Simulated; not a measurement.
Geometry relaxation, with input and output: Ti2O (part 1 of 2)

System: Ti2O (P-3m1, 3 atoms in the cell).
Method: DFT PBE, scalar-relativistic, plane waves, PAW, PAW set soft_1, no spin polarisation.

The structure derives from an entry of the Crystallography Open Database. Figures and captions count atoms from 1; the log counts them from 0 in places.

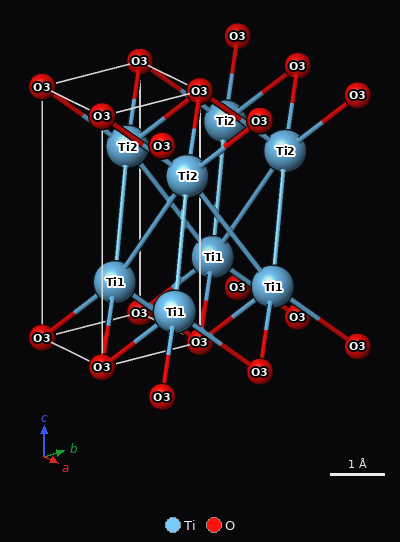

**Figure 1.** The input geometry (ball-and-stick view of the cell of the calculation, repeated 2 × 2 × 1, seen slightly off an axis; atoms are numbered from 1 in the order of the input). An atom can appear more than once, as a periodic image.

**Results in brief**

```tsv
quantity	value
outcome	converged
space group (tolerance 0.01 Å)	P-3m1 (164)
electrons treated	30
free energy	−5569.7111 eV
Fermi energy	14.997 eV
gap on the k-point mesh	none (metallic)
pressure	−0.02 GPa
final volume	36.93 Å³
largest force (length of the vector) at the end	0.002 eV/Å
final cell	a = 2.979 Å, b = 2.979 Å, c = 4.805 Å, α = 90.00°, β = 90.00°, γ = 120.00°
hardware	2 threads of Intel Xeon (Granite Rapids), 32 GiB of memory available, shared host
wall time	18 s (CPU time 36 s)
peak memory	0.55 GiB
```

**Input**
```yaml
crystal:
  lattice:
    - [2.980764197, 0.0, 0.0]
    - [-1.4903820985, 2.5814175173, 0.0]
    - [0.0, 0.0, 4.7958697942]
  atoms:
    - { symbol: Ti, position: [0.6666666667, 0.3333333333, 0.2663256453] }
    - { symbol: Ti, position: [0.3333333333, 0.6666666667, 0.7336743547] }
    - { symbol: O, position: [0.0, 0.0, 0.0] }
basis:
  ecutwfc: 420
kpoints:
  mp_grid: { grid: [18, 18, 10] }
hamiltonian:
  xc: pbe
  pseudopotentials: { kind: paw, paw: { folder: soft_1 } }
scf:
  occupations: { method: gaussian, width: 0.1 }
output:
  forces: true
  stress: true
  eigenvalues: true
relax:
  adjacent_minimum: "off"
  f_tol: 0.005
  max_steps: 80
  cell: { stress_tol: 0.05 }
```

Run as:
```bash
dft run input.yaml --threads 2 --pin off --max-ram 6144MiB --backend cpu --events-out ev --progress --plain --runs-dir out
```

**Log**
```
Engine: dft, x86_64-unknown-linux-gnu
Pseudopotentials: kind: paw
Pseudopotential: Ti, paw, valence charge 12, recommended cutoff 420 eV (normal), [file]
Pseudopotential: O, paw, valence charge 6, recommended cutoff 420 eV (normal), [file]
Functional definition: PBE
  parameter kappa = 0.804
  parameter beta = 0.06672455060314922
  exchange = pbe_x(kappa = kappa, mu = beta*pi^2/3)
  correlation = pbe_c(beta = beta)
Crystal: 3 atoms, lattice volume = 36.902 Å³
Basis set: ecut = 420 eV, 701 PW (Γ), exchange–correlation on 40×40×72 points (8 copies of the dense FFT grid, shifted against one another)
Bands: 19, of which v1, the nominal top of the filled ones, is band 15 counted from 1 (14 counted from 0)
Symmetry: 12 space group operations
Space group: P-3m1 (ITA 164), of the structure as read, at distance tolerance 3.3e-5 Å
k-points: 330 of 3240
Non-local potential: Ti, projectors of the file, l = 0: 3, l = 1: 2, l = 2: 3, l = 3: 1
Non-local potential: O, projectors of the file, l = 0: 2, l = 1: 2, l = 2: 1
PAW form: soft (Blöchl's): semilocal exchange-correlation on the pseudo side does not see the compensation charge
PAW one-centre angular grid: Ti, 590 points (default); XC on 64 Gauss nodes
PAW one-centre angular grid: O, 110 points (default); XC on 64 Gauss nodes
Initial density: superposition of atomic densities (chi_scale 0.1, normalization cell, long waves kept (reshape's long-wave potential 0.13 eV rms))
Initial wavefunctions: pseudopotential atomic-orbital guess
Functional: x = pbe(κ = 0.804, μ = 0.2195149727645171), c = pbe(β = 0.06672455060314922)
SCF iter   1: F=—  HF=-5573.690325 eV  |F-HF|=—  |Δ(HF+E_count)|=         —  Δρ=1.78e-1  dr2=2.17e1  ethr=3.10e-3  ⟨swp⟩=3.4  Hψ=23490  notcnv=0
preconditioner: auto → Kerker (q_TF=auto, 2.636 Å⁻¹)  [metal: Δε(μ)=0.005 eV  Ē_g=6.550 eV  σ=0.100 eV  W_gap=0.03  n_scr=10 (ndim 8)  ℏωp=22.9 eV  f_vac=0.000  D(μ)=0.90/eV (n_scr^D=2)]
SCF iter   2: F=—  HF=-5571.003804 eV  |F-HF|=—  |Δ(HF+E_count)|=    2.69e0  Δρ=5.77e-2  dr2=5.10e0  ethr=3.10e-3  ⟨swp⟩=2.2  Hψ=12624  notcnv=0
SCF iter   3: F=—  HF=-5570.070590 eV  |F-HF|=—  |Δ(HF+E_count)|=   9.33e-1  Δρ=2.71e-2  dr2=1.22e0  ethr=3.10e-3  ⟨swp⟩=2.0  Hψ=11254  notcnv=0
SCF iter   4: F=—  HF=-5569.712161 eV  |F-HF|=—  |Δ(HF+E_count)|=   3.58e-1  Δρ=6.66e-3  dr2=1.74e-2  ethr=3.10e-3  ⟨swp⟩=2.0  Hψ=11217  notcnv=0
SCF iter   5: F=—  HF=-5569.711456 eV  |F-HF|=—  |Δ(HF+E_count)|=   7.05e-4  Δρ=2.13e-3  dr2=2.13e-3  ethr=5.79e-5  ⟨swp⟩=2.9  Hψ=12418  notcnv=0
SCF iter   6: F=—  HF=-5569.710971 eV  |F-HF|=—  |Δ(HF+E_count)|=   4.85e-4  Δρ=6.54e-4  dr2=1.28e-4  ethr=7.09e-6  ⟨swp⟩=2.7  Hψ=11022  notcnv=0
SCF iter   7: F=—  HF=-5569.710962 eV  |F-HF|=—  |Δ(HF+E_count)|=   8.37e-6  Δρ=1.38e-4  dr2=1.53e-5  ethr=4.27e-7  ⟨swp⟩=2.0  Hψ=8607  notcnv=0
SCF iter   8: F=—  HF=-5569.710964 eV  |F-HF|=—  |Δ(HF+E_count)|=   2.05e-6  Δρ=2.83e-5  dr2=3.42e-7  ethr=5.11e-8  ⟨swp⟩=2.0  Hψ=8089  notcnv=0
SCF iter   9: F=-5569.710964 eV  HF=-5569.710964 eV  |F-HF|=3.96e-9  |Δ(HF+E_count)|=   3.29e-8  Δρ=7.50e-6  dr2=1.46e-8  ethr=3.33e-10  ⟨swp⟩=5.8  Hψ=27734  notcnv=0
SCF 1 converged in 9 iterations: F = -5569.710964 eV  dr2 = 1.46e-8
  greatest PAW one-centre occupation: 0.999 electrons in one spin orbital (limit 2), on the Ti atom at site 1 (counted from 0), in its partial waves of l = 0
relax step   1: F+E_penalty+E_count = -5569.71096432 eV  Δ(F+E_penalty+E_count) = +0.000e0 eV  max|allowed force component| = 2.058e-2 eV/Å  Δτ_max = 0.0000 Å  P = +0.106 GPa  Ω = 36.902 Å³  (9 SCF iters, dr2 threshold 1.00e-7 eV, accepted)
Crystal: 3 atoms, lattice volume = 36.965 Å³
Initial density: handed on by an earlier stage of this run
Initial wavefunctions: those handed on with the density
iter 1 solved again at ethr=1.87e-6 eV; its pass at ethr=3.10e-3 eV (dr2=5.61e-4 eV) is discarded
SCF iter   1: F=—  HF=-5569.710823 eV  |F-HF|=—  |Δ(HF+E_count)|=         —  Δρ=8.58e-4  dr2=5.31e-4  ethr=1.87e-6  ⟨swp⟩=2.1  Hψ=39120  notcnv=0
preconditioner: auto → Kerker (q_TF=auto, 2.635 Å⁻¹)  [metal: Δε(μ)=0.017 eV  Ē_g=8.023 eV  σ=0.100 eV  W_gap=0.10  n_scr=10 (ndim 8)  ℏωp=22.9 eV  f_vac=0.000  D(μ)=1.11/eV (n_scr^D=2)]
SCF iter   2: F=—  HF=-5569.710753 eV  |F-HF|=—  |Δ(HF+E_count)|=   7.02e-5  Δρ=4.63e-4  dr2=2.03e-4  ethr=1.77e-6  ⟨swp⟩=1.0  Hψ=6270  notcnv=0
SCF iter   3: F=—  HF=-5569.710711 eV  |F-HF|=—  |Δ(HF+E_count)|=   4.25e-5  Δρ=1.71e-4  dr2=2.92e-5  ethr=6.78e-7  ⟨swp⟩=2.0  Hψ=7252  notcnv=0
SCF iter   4: F=—  HF=-5569.710704 eV  |F-HF|=—  |Δ(HF+E_count)|=   7.15e-6  Δρ=5.60e-5  dr2=1.63e-6  ethr=9.73e-8  ⟨swp⟩=2.0  Hψ=7967  notcnv=0
iter 5 did not close the SCF: its close was put off for the readings that it lacked (scf_convergence_deferred on its scf_iter line)
SCF iter   5: F=-5569.710703 eV  HF=-5569.710703 eV  |F-HF|=2.04e-8  |Δ(HF+E_count)|=   3.37e-7  Δρ=1.27e-5  dr2=6.75e-8  ethr=5.43e-9  ⟨swp⟩=2.0  Hψ=8035  notcnv=0
SCF iter   6: F=-5569.710703 eV  HF=-5569.710703 eV  |F-HF|=2.04e-9  |Δ(HF+E_count)|=   1.18e-8  Δρ=3.26e-6  dr2=4.71e-9  ethr=2.25e-10  ⟨swp⟩=2.1  Hψ=20349  notcnv=0
SCF 2 converged in 6 iterations: F = -5569.710703 eV  dr2 = 4.71e-9
relax step   2: F+E_penalty+E_count = -5569.71070315 eV  Δ(F+E_penalty+E_count) = +2.612e-4 eV  max|allowed force component| = 5.116e-2 eV/Å  Δτ_max = 0.0027 Å  P = -0.172 GPa  Ω = 36.965 Å³  energy of the carried Pulay correction = -1.043e-4 eV  (6 SCF iters, dr2 threshold 3.00e-7 eV, rejected (line search))
Crystal: 3 atoms, lattice volume = 36.923 Å³
iter 1 solved again at ethr=8.36e-7 eV; its pass at ethr=3.10e-3 eV (dr2=2.51e-4 eV) is discarded
SCF iter   1: F=—  HF=-5569.711144 eV  |F-HF|=—  |Δ(HF+E_count)|=         —  Δρ=5.38e-4  dr2=2.36e-4  ethr=8.36e-7  ⟨swp⟩=2.3  Hψ=38536  notcnv=0
preconditioner: auto → Kerker (q_TF=auto, 2.635 Å⁻¹)  [metal: Δε(μ)=0.019 eV  Ē_g=8.013 eV  σ=0.100 eV  W_gap=0.11  n_scr=10 (ndim 8)  ℏωp=22.9 eV  f_vac=0.000  D(μ)=1.10/eV (n_scr^D=2)]
SCF iter   2: F=—  HF=-5569.711114 eV  |F-HF|=—  |Δ(HF+E_count)|=   3.00e-5  Δρ=2.93e-4  dr2=9.20e-5  ethr=7.85e-7  ⟨swp⟩=1.0  Hψ=6270  notcnv=0
SCF iter   3: F=—  HF=-5569.711097 eV  |F-HF|=—  |Δ(HF+E_count)|=   1.74e-5  Δρ=1.25e-4  dr2=1.50e-5  ethr=3.07e-7  ⟨swp⟩=2.0  Hψ=7257  notcnv=0
SCF iter   4: F=—  HF=-5569.711095 eV  |F-HF|=—  |Δ(HF+E_count)|=   2.24e-6  Δρ=3.96e-5  dr2=7.78e-7  ethr=4.99e-8  ⟨swp⟩=2.0  Hψ=7981  notcnv=0
SCF iter   5: F=—  HF=-5569.711094 eV  |F-HF|=—  |Δ(HF+E_count)|=   1.18e-6  Δρ=8.62e-6  dr2=2.82e-8  ethr=2.59e-9  ⟨swp⟩=2.0  Hψ=8185  notcnv=0
SCF iter   6: F=—  HF=-5569.711094 eV  |F-HF|=—  |Δ(HF+E_count)|=   4.19e-9  Δρ=2.04e-6  dr2=2.46e-9  ethr=9.41e-11  ⟨swp⟩=2.3  Hψ=9572  notcnv=0
SCF iter   7: F=—  HF=-5569.711094 eV  |F-HF|=—  |Δ(HF+E_count)|=  4.02e-10  Δρ=5.55e-7  dr2=9.18e-11  ethr=8.19e-12  ⟨swp⟩=2.7  Hψ=9298  notcnv=0
SCF iter   8: F=-5569.711094 eV  HF=-5569.711094 eV  |F-HF|=5.46e-12  |Δ(HF+E_count)|=    0.00e0  Δρ=1.68e-7  dr2=8.78e-12  ethr=1.00e-12  ⟨swp⟩=5.1  Hψ=24607  notcnv=0
SCF 3 converged in 8 iterations: F = -5569.711094 eV  dr2 = 8.78e-12
relax step   3: F+E_penalty+E_count = -5569.71109360 eV  Δ(F+E_penalty+E_count) = -1.293e-4 eV  max|allowed force component| = 6.689e-3 eV/Å  Δτ_max = 0.0008 Å  P = +0.012 GPa  Ω = 36.923 Å³  energy of the carried Pulay correction = -3.396e-5 eV  (8 SCF iters, accepted)
Crystal: 3 atoms, lattice volume = 36.928 Å³
iter 1 solved again at ethr=8.23e-9 eV; its pass at ethr=3.10e-3 eV (dr2=2.47e-6 eV) is discarded
SCF iter   1: F=—  HF=-5569.711080 eV  |F-HF|=—  |Δ(HF+E_count)|=         —  Δρ=5.76e-5  dr2=2.40e-6  ethr=8.23e-9  ⟨swp⟩=2.3  Hψ=35451  notcnv=0
preconditioner: auto → Kerker (q_TF=auto, 2.635 Å⁻¹)  [metal: Δε(μ)=0.020 eV  Ē_g=8.015 eV  σ=0.100 eV  W_gap=0.11  n_scr=10 (ndim 8)  ℏωp=22.9 eV  f_vac=0.000  D(μ)=1.10/eV (n_scr^D=2)]
SCF iter   2: F=—  HF=-5569.711088 eV  |F-HF|=—  |Δ(HF+E_count)|=   8.84e-6  Δρ=3.33e-5  dr2=1.12e-6  ethr=7.98e-9  ⟨swp⟩=1.0  Hψ=6270  notcnv=0
SCF iter   3: F=—  HF=-5569.711088 eV  |F-HF|=—  |Δ(HF+E_count)|=   3.13e-7  Δρ=8.39e-6  dr2=9.10e-8  ethr=3.74e-9  ⟨swp⟩=2.0  Hψ=7399  notcnv=0
SCF iter   4: F=—  HF=-5569.711088 eV  |F-HF|=—  |Δ(HF+E_count)|=   2.50e-8  Δρ=3.72e-6  dr2=3.78e-9  ethr=3.03e-10  ⟨swp⟩=2.0  Hψ=7963  notcnv=0
iter 5 did not close the SCF: its close was put off for the readings that it lacked (scf_convergence_deferred on its scf_iter line)
SCF iter   5: F=-5569.711088 eV  HF=-5569.711088 eV  |F-HF|=2.46e-11  |Δ(HF+E_count)|=  1.09e-10  Δρ=7.52e-7  dr2=1.31e-10  ethr=1.26e-11  ⟨swp⟩=2.0  Hψ=8167  notcnv=0
SCF iter   6: F=-5569.711088 eV  HF=-5569.711088 eV  |F-HF|=9.09e-13  |Δ(HF+E_count)|=  4.09e-11  Δρ=1.41e-7  dr2=5.64e-12  ethr=1.00e-12  ⟨swp⟩=2.0  Hψ=18823  notcnv=0
SCF 4 converged in 6 iterations: F = -5569.711088 eV  dr2 = 5.64e-12
relax step   4: F+E_penalty+E_count = -5569.71108810 eV  Δ(F+E_penalty+E_count) = +5.492e-6 eV  max|allowed force component| = 2.418e-3 eV/Å  Δτ_max = 0.0003 Å  P = -0.021 GPa  Ω = 36.928 Å³  energy of the carried Pulay correction = -4.284e-5 eV  (6 SCF iters, dr2 threshold 2.80e-9 eV, accepted)
Initial wavefunctions: pseudopotential atomic-orbital guess (no wavefunctions were taken with the density)
iter 1 solved again at ethr=9.62e-9 eV; its pass at ethr=3.10e-3 eV (dr2=2.88e-6 eV) is discarded
```
